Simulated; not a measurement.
# Neighbours in BaS, shell by shell

BaS (space group Fm3̄m, No. 225); a = 6.272 Å. Cell and atoms were relaxed with LDA.

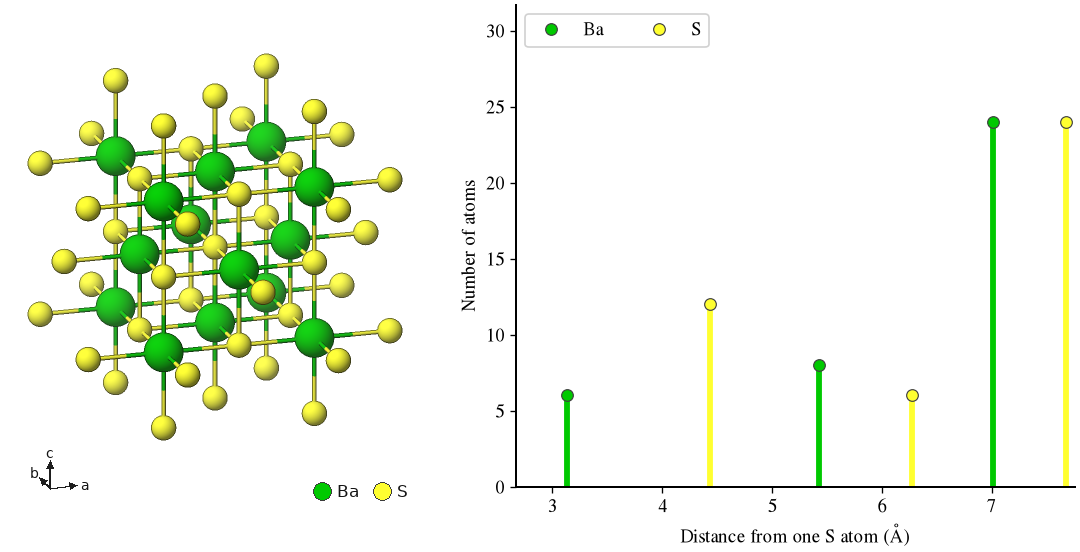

Counting outward from one S, the atoms come in shells: 6 Ba at 3.14 Å, 12 S at 4.43 Å, 8 Ba at 5.43 Å and 6 S at 6.27 Å. These are the distances at which a pair distribution function of the crystal peaks. The nearest other S atoms lie 4.43 Å away, 1.41 times as far as the first shell.

| distance (Å) | element | atoms |
| --- | --- | --- |
| 3.136 | Ba | 6 |
| 4.435 | S | 12 |
| 5.431 | Ba | 8 |
| 6.272 | S | 6 |
| 7.012 | Ba | 24 |
| 7.681 | S | 24 |

Measured cost: 2 s on 4 threads of AMD EPYC 9R14 (Zen 4), shared host (cell relaxation, LDA, BaS, 2 atoms, k-mesh 8×8×8, cutoff 420 eV).
